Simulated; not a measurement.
# Electron bands of Tl

Tl, hexagonal, space group P6₃/mmc (No. 194), a = 3.509 Å and c = 11.266 Å. The bands below were computed with PBE and spin–orbit coupling (a plane-wave cutoff of 420 eV and 12 × 12 × 4 k-points). Dots are the computed points. Zero is the Fermi level.

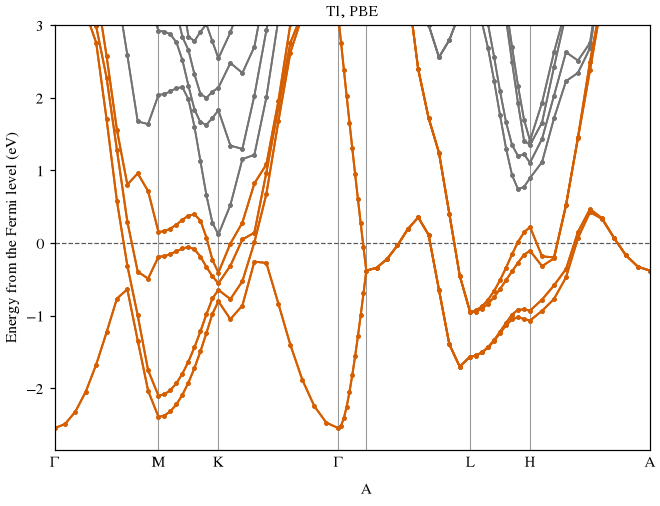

Four bands cross the Fermi level on these lines, each for both spins, so there is no gap. The lowest of them runs from −2.55 eV at Γ to 0.43 eV between H and A (about 50 % of the way from H). Another, higher up, runs from −2.10 eV at M to 3.19 eV between Γ and K (about 20 % of the way from Γ). The run says nothing on whether this crystal structure is the stable one.

The run (SCF, bands and DOS, PBE, spin-orbit, Tl, 4 atoms, k-mesh 12×12×4, cutoff 420 eV, dense mesh 18×18×6) took 4.7 min on 2 threads of Arm Neoverse V2, shared host.
